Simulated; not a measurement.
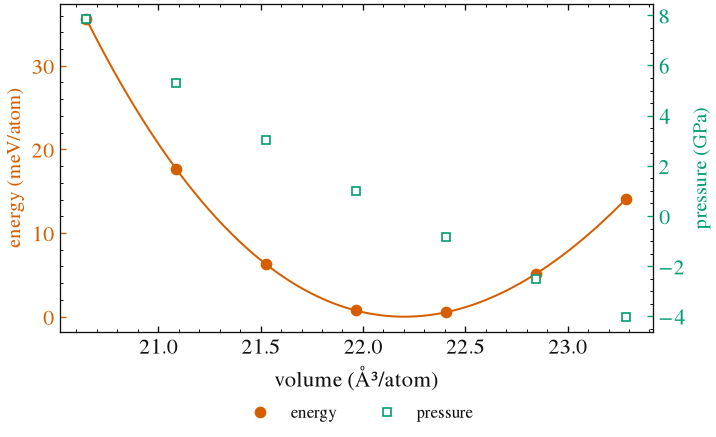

The picture above shows the energy and pressure against volume for ZrIn, space group P4/mmm (No. 123).

Structure:
```
CELL_PARAMETERS angstrom
3.14065 0.00000 0.00000
0.00000 3.14065 0.00000
0.00000 0.00000 4.45410
ATOMIC_POSITIONS crystal
In 0.50000 0.50000 0.50000
Zr 0.00000 0.00000 0.00000
```

How it was computed, with an electronic-structure code: all-electron LAPW DFT, no spin polarisation; energies at scaled volumes of the given cell, shape and fractions fixed, counted from the fit's minimum, third-order Birch-Murnaghan fit. Level: PBE.

- k mesh: 9×9×6
- occupations: Fermi–Dirac
- smearing width: 0.05 eV
- potentials: all electron LAPW, scalar relativistic
- program settings: basis error eV/atom 0.0005

Q: Give the fitted equation-of-state parameters.

A: A third-order Birch–Murnaghan fit gives V0 = 22.20 Å³/atom, B0 = 92.6 GPa and B′ = 4.1.

Q: What does the pressure do across the range?

A: It falls from 7.84 GPa at volume 20.65 Å³/atom to −4.01 GPa at 23.28 Å³/atom, and changes sign near 22.21 Å³/atom.

Note: shape and atomic fractions are frozen while scaling, which makes layered, chain and framework solids too stiff.

The computed values:

```csv
volume (Å³/atom),energy (meV/atom),pressure (GPa)
20.65,35.55,7.84
21.09,17.61,5.29
21.53,6.25,3.03
21.97,0.75,1.01
22.41,0.53,-0.82
22.85,5.11,-2.49
23.28,14.06,-4.01
```

Run time: the PBE equation of state behind this (2 atoms in its input) took 1.8 min (wall time) on one thread of Arm Neoverse V2. The host was shared with other jobs. The program was a development build.
